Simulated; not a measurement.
## Run report: Al8N7, single-point calculation

System: Al8N7 (defect cell, 15 atoms in the cell).
Method: DFT, PBE, plane waves, norm-conserving potentials, spin-polarised.

The structure derives from a Materials Project entry. Figures and captions count atoms from 1; the log counts them from 0 in places.

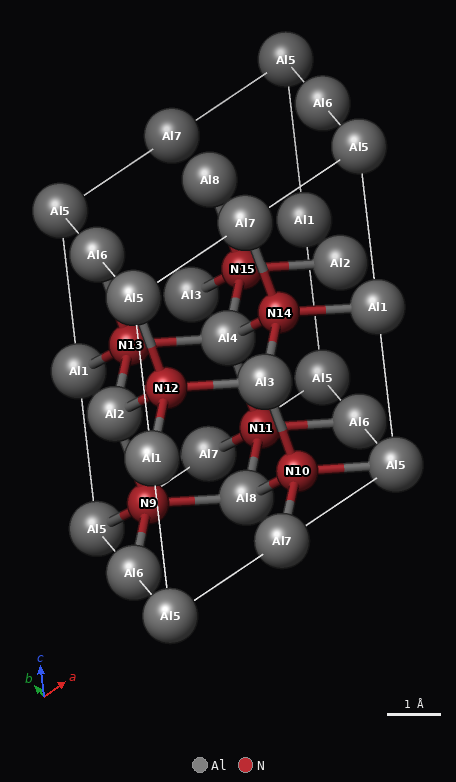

**Figure 1.** The input geometry (ball-and-stick view of the cell of the calculation, seen slightly off an axis; atoms are numbered from 1 in the order of the input).

## Input
```yaml
crystal:
  lattice:
    - [0.0, 4.4031742015, -4.4031742015]
    - [4.4031742015, 4.4031742015, 0.0]
    - [4.4031742015, 0.0, -4.4031742015]
  atoms:
    - { symbol: Al, position: [0.0011472923, 0.0011472923, 0.4965581232], spin: 0.75 }
    - { symbol: Al, position: [-0.0015683448, 0.5005227816, 0.5005227816] }
    - { symbol: Al, position: [0.5005227816, -0.0015683448, 0.5005227816] }
    - { symbol: Al, position: [0.5005227816, 0.5005227816, 0.5005227816] }
    - { symbol: Al, position: [0.0011472923, 0.0011472923, 1.0011472923], spin: 0.75 }
    - { symbol: Al, position: [0.0011472923, 0.4965581232, 1.0011472923], spin: 0.75 }
    - { symbol: Al, position: [0.4965581232, 0.0011472923, 1.0011472923], spin: 0.75 }
    - { symbol: Al, position: [0.5005227816, 0.5005227816, 0.9984316552] }
    - { symbol: "N", position: [0.1255819322, 0.6244180678, 0.1255819322] }
    - { symbol: "N", position: [0.6244180678, 0.1255819322, 0.1255819322] }
    - { symbol: "N", position: [0.6244180678, 0.6244180678, 0.1255819322] }
    - { symbol: "N", position: [0.1255819322, 0.1255819322, 0.6244180678] }
    - { symbol: "N", position: [0.1255819322, 0.6244180678, 0.6244180678] }
    - { symbol: "N", position: [0.6244180678, 0.1255819322, 0.6244180678] }
    - { symbol: "N", position: [0.625, 0.625, 0.625] }
  host:
    lattice:
      - [0.0, 2.2015871008, 2.2015871008]
      - [2.2015871008, 0.0, 2.2015871008]
      - [2.2015871008, 2.2015871008, 0.0]
    atoms:
      - { symbol: Al, position: [0.0, 0.0, 0.0] }
      - { symbol: "N", position: [0.75, 0.75, 0.75] }
basis:
  ecutwfc: 420
  xc_grid: 2
kpoints:
  mp_grid: { grid: [4, 4, 4], shift: [0.0, 0.0, 0.0] }
hamiltonian:
  xc: pbe
  pseudopotentials: { kind: nc }
scf:
  occupations: { method: gaussian, width: 0.05 }
output:
  forces: true
  eigenvalues: true
magnetization:
  spin_polarized: true
```

Command:
```bash
dft run input.yaml --threads 4 --pin off --max-ram 8192MiB --backend cpu --events-out ev --progress --plain --runs-dir out
```

## The program's output
```
Warning: basis.ecutwfc = 420 eV is below the records' recommended 1240 eV, and the density's cutoff is lower with it unless basis.ecutrho_ratio is high enough to keep the records' density cutoff: compare with a run at a higher cutoff
Engine: dft, aarch64-unknown-linux-gnu
Pseudopotentials: kind: nc
Pseudopotential: Al, nc, valence charge 3, recommended cutoff 544.227725 eV (normal), Al.nc.paw
Pseudopotential: N, nc, valence charge 5, recommended cutoff 1240 eV (normal), N.nc.paw
Functional definition: PBE
  parameter kappa = 0.804
  parameter beta = 0.06672455060314922
  exchange = pbe_x(kappa = kappa, mu = beta*pi^2/3)
  correlation = pbe_c(beta = beta)
Crystal: 15 atoms, lattice volume = 170.737 Å³
Basis set: ecut = 420 eV, 3383 PW (Γ), exchange–correlation on 90×90×90 points (8 copies of the dense FFT grid, shifted against one another)
Bands: 46, of which v1, the nominal top of the filled ones, is band 30 counted from 1 (29 counted from 0)
Symmetry: 24 space group operations
Space group: F-43m (ITA 216), of the structure as read, at distance tolerance 5.5e-5 Å
Magnetic group: BNS 216.74 (UNI 1576), of the structure as read, at distance tolerance 5.5e-5 Å
k-points: 8 of 64 (time reversal used)
Non-local potential: Al, projectors of the file, l = 0: 2, l = 1: 2, l = 2: 2
Non-local potential: N, projectors of the file, l = 0: 2, l = 1: 2
Initial density: superposition of atomic densities (chi_scale 0.1, normalization cell, long waves kept (reshape's long-wave potential 0.08 eV rms))
Starting moments: Σ|m| = 3 μB on 4 of 15 sites
Initial wavefunctions: pseudopotential atomic-orbital guess
Functional: x = pbe(κ = 0.804, μ = 0.2195149727645171), c = pbe(β = 0.06672455060314922)
SCF iter   1: F=—  HF=-3371.144530 eV  |F-HF|=—  |Δ(HF+E_count)|=         —  Δρ=4.83e-2 (↑4.74e-2 ↓4.83e-2)  dr2=9.23e0  dr2_m=1.20e-1  M=0.721 μB ∫|m|=0.911 μB  β_m=0.30  ethr=3.10e-3  ⟨swp⟩=7.5  Hψ=3698  notcnv=0  defer=39
preconditioner: auto → Resta (q_TF=auto, 2.285 Å⁻¹)  ε∞=3.8  [insulator: Δε(μ)=0.205 eV  Ē_g=13.150 eV  σ=0.050 eV  W_gap=0.74  n_scr=26 (ndim 8)  ℏωp=21.8 eV  f_vac=0.000  D(μ)=3.30/eV (n_scr^D=14)  ε∞_Penn≈3.8]
spin=Collinear: Resta preconditioning applied to the charge; magnetization (m = ρ↑ − ρ↓) channel mixes plain (no charge-response kernel on spin).
SCF iter   2: F=—  HF=-3370.036090 eV  |F-HF|=—  |Δ(HF+E_count)|=    1.11e0  Δρ=3.45e-2 (↑3.39e-2 ↓3.45e-2)  dr2=4.06e0  dr2_m=6.53e-2  M=0.625 μB ∫|m|=0.787 μB  β_m=0.30  ethr=3.10e-3  ⟨swp⟩=2.9  Hψ=1363  notcnv=0  defer=139
SCF iter   3: F=—  HF=-3369.342157 eV  |F-HF|=—  |Δ(HF+E_count)|=   6.94e-1  Δρ=1.16e-2 (↑1.09e-2 ↓1.16e-2)  dr2=3.30e-1  dr2_m=3.11e-2  M=0.588 μB ∫|m|=0.714 μB  β_m=0.30  ethr=3.10e-3  ⟨swp⟩=2.0  Hψ=1043  notcnv=0  defer=139
SCF iter   4: F=—  HF=-3369.332451 eV  |F-HF|=—  |Δ(HF+E_count)|=   9.71e-3  Δρ=3.96e-3 (↑3.47e-3 ↓3.96e-3)  dr2=1.20e-2  dr2_m=1.70e-2  M=0.526 μB ∫|m|=0.622 μB  β_m=0.30  ethr=5.59e-4  ⟨swp⟩=2.8  Hψ=1410  notcnv=0  defer=160
SCF iter   5: F=—  HF=-3369.355350 eV  |F-HF|=—  |Δ(HF+E_count)|=   2.29e-2  Δρ=3.16e-3 (↑2.85e-3 ↓3.16e-3)  dr2=6.46e-3  dr2_m=1.11e-2  M=0.430 μB ∫|m|=0.519 μB  β_m=0.30  ethr=2.03e-5  ⟨swp⟩=2.1  Hψ=806  notcnv=0  defer=160
SCF iter   6: F=—  HF=-3369.371416 eV  |F-HF|=—  |Δ(HF+E_count)|=   1.61e-2  Δρ=2.25e-3 (↑2.25e-3 ↓2.24e-3)  dr2=1.38e-4  dr2_m=7.79e-3  M=0.338 μB ∫|m|=0.422 μB  β_m=0.30  ethr=1.09e-5  ⟨swp⟩=2.0  Hψ=933  notcnv=0  defer=160
SCF iter   7: F=—  HF=-3369.382323 eV  |F-HF|=—  |Δ(HF+E_count)|=   1.09e-2  Δρ=1.95e-3 (↑1.89e-3 ↓1.95e-3)  dr2=1.72e-4  dr2_m=5.75e-3  M=0.253 μB ∫|m|=0.335 μB  β_m=0.30  ethr=2.35e-7  ⟨swp⟩=2.4  Hψ=1155  notcnv=0  defer=160
Mixer restart at iter 7: flushing history
spin-set hold released at iteration 7 (site moments contracting): the magnetisation degrees of freedom join the quasi-Newton model from the next iteration; the mixer history was flushed
SCF iter   8: F=—  HF=-3369.390683 eV  |F-HF|=—  |Δ(HF+E_count)|=   8.36e-3  Δρ=1.63e-3 (↑1.56e-3 ↓1.63e-3)  dr2=1.70e-4  dr2_m=3.98e-3  M=0.200 μB ∫|m|=0.274 μB  β_m=0.46  ethr=2.35e-7  ⟨swp⟩=2.0  Hψ=1054  notcnv=0  defer=160
SCF iter   9: F=—  HF=-3369.410674 eV  |F-HF|=—  |Δ(HF+E_count)|=   2.00e-2  Δρ=6.27e-4 (↑6.27e-4 ↓5.94e-4)  dr2=3.37e-5  dr2_m=5.79e-4  M=0.031 μB ∫|m|=0.074 μB  β_m=0.77  ethr=2.35e-7  ⟨swp⟩=3.2  Hψ=1482  notcnv=0  defer=160
SCF iter  10: F=—  HF=-3369.413402 eV  |F-HF|=—  |Δ(HF+E_count)|=   2.73e-3  Δρ=2.50e-4 (↑2.50e-4 ↓2.43e-4)  dr2=7.52e-6  dr2_m=9.40e-5  M=0.001 μB ∫|m|=0.011 μB  β_m=0.79  ethr=5.72e-8  ⟨swp⟩=3.1  Hψ=1601  notcnv=0  defer=160
SCF iter  11: F=—  HF=-3369.413664 eV  |F-HF|=—  |Δ(HF+E_count)|=   2.62e-4  Δρ=7.16e-5 (↑6.60e-5 ↓7.16e-5)  dr2=2.34e-6  dr2_m=7.10e-6  M=0.005 μB ∫|m|=0.013 μB  β_m=0.89  ethr=1.27e-8  ⟨swp⟩=3.4  Hψ=1355  notcnv=0  defer=160
SCF iter  12: F=—  HF=-3369.413705 eV  |F-HF|=—  |Δ(HF+E_count)|=   4.14e-5  Δρ=3.48e-5 (↑3.48e-5 ↓2.58e-5)  dr2=3.18e-6  dr2_m=8.60e-7  M=0.002 μB ∫|m|=0.004 μB  β_m=0.80  ethr=3.96e-9  ⟨swp⟩=3.2  Hψ=1349  notcnv=0  defer=160
SCF iter  13: F=—  HF=-3369.413707 eV  |F-HF|=—  |Δ(HF+E_count)|=   2.06e-6  Δρ=2.47e-5 (↑2.47e-5 ↓1.91e-5)  dr2=2.85e-7  dr2_m=7.33e-7  M=0.000 μB ∫|m|=0.002 μB  β_m=0.90  ethr=3.96e-9  ⟨swp⟩=2.0  Hψ=1049  notcnv=0  defer=160
SCF iter  14: F=—  HF=-3369.413710 eV  |F-HF|=—  |Δ(HF+E_count)|=   2.43e-6  Δρ=7.08e-6 (↑7.08e-6 ↓5.89e-6)  dr2=1.45e-8  dr2_m=6.45e-8  M=-0.000 μB ∫|m|=0.000 μB  β_m=0.95  ethr=1.69e-10  ⟨swp⟩=15.6  Hψ=4560  notcnv=0
SCF iter  15: F=—  HF=-3369.413710 eV  |F-HF|=—  |Δ(HF+E_count)|=   2.16e-7  Δρ=5.53e-7 (↑4.87e-7 ↓5.53e-7)  dr2=3.63e-10  dr2_m=3.45e-10  M=-0.000 μB ∫|m|=0.000 μB  β_m=0.97  ethr=2.46e-11  ⟨swp⟩=4.2  Hψ=2160  notcnv=0
SCF iter  16: F=-3369.413710 eV  HF=-3369.413710 eV  |F-HF|=2.36e-11  |Δ(HF+E_count)|=  6.25e-10  Δρ=2.53e-7 (↑2.53e-7 ↓2.10e-7)  dr2=1.58e-10  dr2_m=4.87e-11  M=-0.000 μB ∫|m|=0.000 μB  ethr=1.00e-12  ⟨swp⟩=2.5  Hψ=1328  notcnv=0
WARN: the starting moments were not kept: the SCF closed with an absolute magnetisation of 1.7e-5 μB, where they sum to 3 μB in size (4 sites). That is at most 0.1 of that sum. Measured as dr2_m measures the in/out step, that magnetisation stands 1.0e-11 eV from none, at or under the dr2_threshold of 1.0e-7 eV: it is no larger than a step whose dr2_m would equal this threshold. The system may hold no moment; this SCF shows only that its start led to no more than that. To try another start: raise the starting moments (crystal.atoms[].spin, magnetization.per_species, magnetization.initial_magnetization, or on a non-collinear deck that types none of these the spinor_matrix: blocks that start its atoms; where the total moment is fixed, keep their sum and leave initial_magnetization as it is; typed ones take the place of any that the run laid by itself, positive ones on a crystal's lanthanoids without a Hubbard term where scf.initial_density.shell_occupations: [] is typed) or, if the notice of its spin-set hold's release reads "site moments contracting" or "site moments show no strong build", lengthen the hold (scf.mixing.spin_hold: { on: { confirm: 4 } }). Each may lead to a state that holds a moment. A second SCF, from the converged charge density, with the starting moments and any scf.initial_density.shell_occupations laid on it anew, would have followed, and was not run: the deck does not ask for one (magnetization.retry_lost_moments is false, the default). To let it run, set magnetization.retry_lost_moments: true and run the deck again, where that key's refused combinations let it; where memory then withholds it, that run's warning says so.
SCF 1 converged in 16 iterations: F = -3369.413710 eV  dr2 = 1.58e-10
```

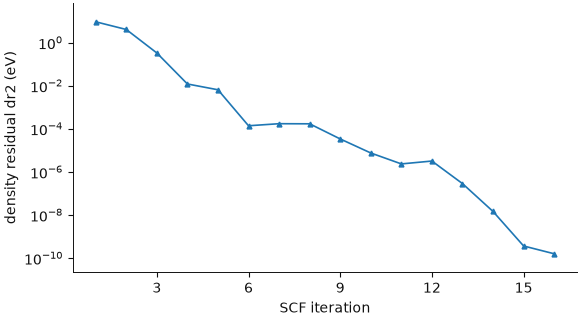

**Figure 2.** Convergence of the self-consistent field: density residual dr2 against the SCF iteration. The residual falls almost steadily, with no more than small rises.

```
SCF converged after 16 iterations
Magnetization: -0.0000 μB (29.5000 up, 29.5000 down)
Absolute magnetization: 0.0000 μB (∫|ρ↑−ρ↓|)
Spin contamination: 0.0000 ħ² per cell (⟨S²⟩ above its minimum at these occupations)
Per-site moments (μB) at R_I (Å): [(-1.8329524142293623e-7, 0.7901280428577838), (-2.000278219406716e-8, 0.7831957434430654), (-2.0002782181583264e-8, 0.7831957434430654), (-2.0002782184277114e-8, 0.7831957434430658), (-1.832952414443309e-7, 0.7901280428577839), (-1.832952414367142e-7, 0.7901280428577838), (-1.8329524141965697e-7, 0.7901280428577838), (-2.0002782180677905e-8, 0.7831957434430654), (4.856891715673483e-7, 0.7863757824995131), (4.856891716005734e-7, 0.7863757824995131), (4.856891716138409e-7, 0.7863757824995131), (4.856891715498467e-7, 0.7863757824995131), (4.856891715993861e-7, 0.7863757824995131), (4.856891715528201e-7, 0.7863757824995131), (-7.68097498560806e-7, 0.7831957434430654)]
Free energy (F): -3369.413710 eV
Harris-Foulkes:  -3369.413710 eV  (|F-HF|=2.36e-11)
Internal energy: -3369.412654 eV  (E = F + TS)
E sigma→0 (E₀):  -3369.413182 eV
Entropy (-TS):   -0.001056 eV (-0.070 meV/atom)
Fermi energy:    9.590308 eV
--- Per-component energies (eV) ---
  E_band       = 82.417583
  E_kinetic    = 1451.289569
  E_local      = -1706.697551  (includes V_loc(G=0)·N_el)
  E_nonlocal   = 98.105052
  E_hartree    = 569.196620
  E_xc         = -1744.663034
  E_vxc        = -898.672189  (∫ρ·V_xc dr)
  E_ewald      = -2036.643310
  E_smearing   = -0.001056  (= −TS)
  E_closure    = -0.000000  (closes the sum)
  Σ components = -3369.413710   (vs F -3369.413710, Δ=0.00e0)
--- Forces (eV/Å), atoms counted from 1 ---
  atom   1  Al    -0.24774033     0.24774033     0.24774033
  atom   2  Al     0.01473396    -0.01473396     0.01473396
  atom   3  Al    -0.01473396    -0.01473396    -0.01473396
  atom   4  Al     0.01473396     0.01473396    -0.01473396
  atom   5  Al     0.24774033     0.24774033    -0.24774033
  atom   6  Al    -0.24774033    -0.24774033    -0.24774033
  atom   7  Al     0.24774033    -0.24774033     0.24774033
  atom   8  Al    -0.01473396     0.01473396     0.01473396
  atom   9  N     -0.00000000    -0.00000000    -0.05055799
  atom  10  N      0.05055799    -0.00000000     0.00000000
  atom  11  N     -0.00000000    -0.05055799    -0.00000000
  atom  12  N     -0.00000000     0.05055799    -0.00000000
  atom  13  N     -0.05055799    -0.00000000     0.00000000
  atom  14  N     -0.00000000    -0.00000000     0.05055799
  atom  15  N     -0.00000000    -0.00000000     0.00000000
  max |Σ_I F_I| component: 6.90e-16 eV/Å
--- Band table (eV; the first three rows and the last of 16) ---
  k-point 0 ↑: bands = ["-9.0684", "-7.4682", "-7.4682", "-7.4682", "-7.1125", "-6.9810", "-6.9810", "0.6586", "0.8557", "0.8557", "0.8557", "1.8358", "1.8358", "1.8358", "4.2978", "4.5658", "4.5658", "4.5658", "5.1124", "5.1124", "5.1124", "6.0798", "6.0798", "6.0798", "6.1394", "6.1394", "6.5137", "6.5137", "6.5137", "9.5884", "9.5884", "9.7850", "11.2299", "12.5790", "12.5790", "12.5790", "13.3758", "13.3758", "13.3758", "14.8523", "14.8523", "14.8523", "16.6074", "17.2815", "17.2815", "17.2815"]
  k-point 1 ↑: bands = ["-8.8848", "-7.7483", "-7.4154", "-7.4154", "-7.1411", "-7.0387", "-7.0387", "0.9242", "1.1500", "1.1500", "1.3276", "1.6998", "2.1823", "2.1823", "4.1452", "4.1684", "4.1684", "4.8116", "5.0053", "5.1568", "5.1568", "5.3692", "5.3692", "5.8333", "5.8407", "6.0280", "6.0280", "6.4105", "6.4105", "10.2699", "10.2699", "10.6371", "10.7366", "12.2946", "12.2946", "12.3871", "13.6594", "14.3374", "14.3374", "15.1447", "15.4123", "15.4123", "15.7988", "15.7988", "15.9078", "17.1643"]
  k-point 2 ↑: bands = ["-8.4676", "-8.2357", "-7.2423", "-7.2423", "-7.2330", "-7.2330", "-7.1600", "1.0614", "1.6665", "1.6665", "1.6839", "2.3626", "2.3626", "2.5031", "3.3203", "4.0493", "4.1457", "4.1457", "4.1759", "4.1759", "5.2582", "5.3006", "5.3409", "5.3409", "5.9126", "5.9126", "6.3961", "6.3961", "6.6904", "9.1918", "10.9766", "10.9766", "12.2570", "12.2570", "12.3516", "12.3918", "13.3464", "13.9375", "13.9375", "14.6749", "16.4267", "16.4267", "16.4782", "16.4782", "17.0438", "17.3159"]
  k-point 7 ↓: bands = ["-8.0679", "-8.0500", "-8.0214", "-7.6234", "-7.0782", "-7.0751", "-7.0207", "1.1308", "2.1613", "2.2296", "2.2452", "2.4235", "2.9325", "2.9554", "3.1453", "3.2138", "3.3070", "3.6972", "3.8550", "5.0150", "5.0381", "5.0483", "5.0788", "5.0917", "5.3313", "5.8167", "5.8319", "5.8793", "7.3086", "9.7059", "9.8336", "10.8148", "13.0444", "13.0496", "13.1244", "13.1741", "14.1469", "14.2342", "14.7800", "14.9824", "16.4527", "16.5309", "16.5720", "16.6051", "16.7248", "16.8465"]
```

## Results in brief

```json
{"quantity": "outcome", "value": "converged"}
{"quantity": "electrons treated", "value": "59"}
{"quantity": "free energy", "value": "−3369.4137 eV"}
{"quantity": "Fermi energy", "value": "9.590 eV"}
{"quantity": "gap on the k-point mesh", "value": "none (metallic)"}
{"quantity": "net moment of the cell", "value": "0.00 μB"}
{"quantity": "integrated absolute moment", "value": "0.00 μB"}
{"quantity": "largest force (length of the vector)", "value": "0.429 eV/Å"}
{"quantity": "hardware", "value": "4 threads of Arm Neoverse V2, 24 GiB of memory available, shared host"}
{"quantity": "wall time", "value": "3.6 s (CPU time 13 s)"}
{"quantity": "peak memory", "value": "0.43 GiB"}
```

Settings chosen away from the usual ones: scf.occupations.width set to 0.05 (from 0.01); hamiltonian.pseudopotentials set to {"kind": "nc"}. These settings are looser than, or depart from, a standard set-up, so the numbers are not reference values for this system. Warnings of the run: the cutoff is below the recommended one; some starting moments were not kept.
